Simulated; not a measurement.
# Counting the atoms in a cell of TiH₂

TiH₂ in the tetragonal space group I4/mmm, a = 3.173 Å and c = 4.148 Å. Cell and atoms were relaxed with PBEsol.

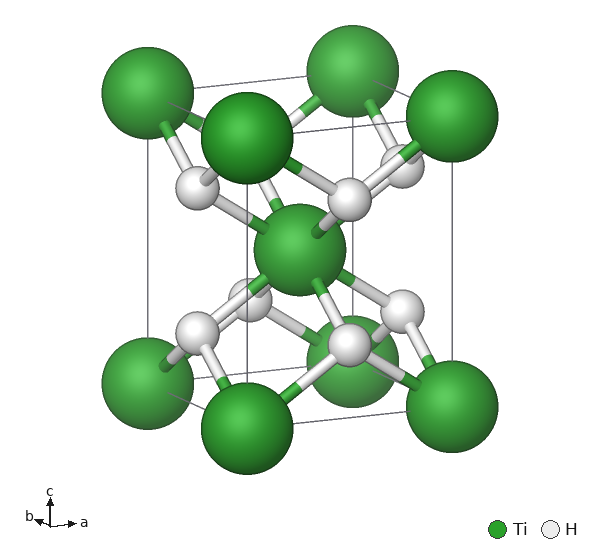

An atom on a face belongs half to this cell, one on an edge a quarter and one at a corner an eighth, since the neighbouring cells share it. That gives:

| element | place | drawn | share of each | atoms |
| --- | --- | --- | --- | --- |
| Ti | at a corner | 8 | 1/8 | 1 |
| Ti | inside | 1 | 1 | 1 |
| H | on a face | 8 | 1/2 | 4 |

So the cell holds 2 Ti and 4 H, which is two formula units of TiH₂.

Its volume is 41.78 Å³ and the atoms in it weigh 99.77 u, so the density is 99.77 × 1.6605 / 41.78 = 3.97 g/cm³.

The run says nothing on whether this crystal structure is the stable one.

Measured cost: 26 s on 1 thread of Arm Neoverse V1, shared host (cell relaxation, PBEsol, TiH2, 3 atoms, k-mesh 17×17×17, cutoff 420 eV).
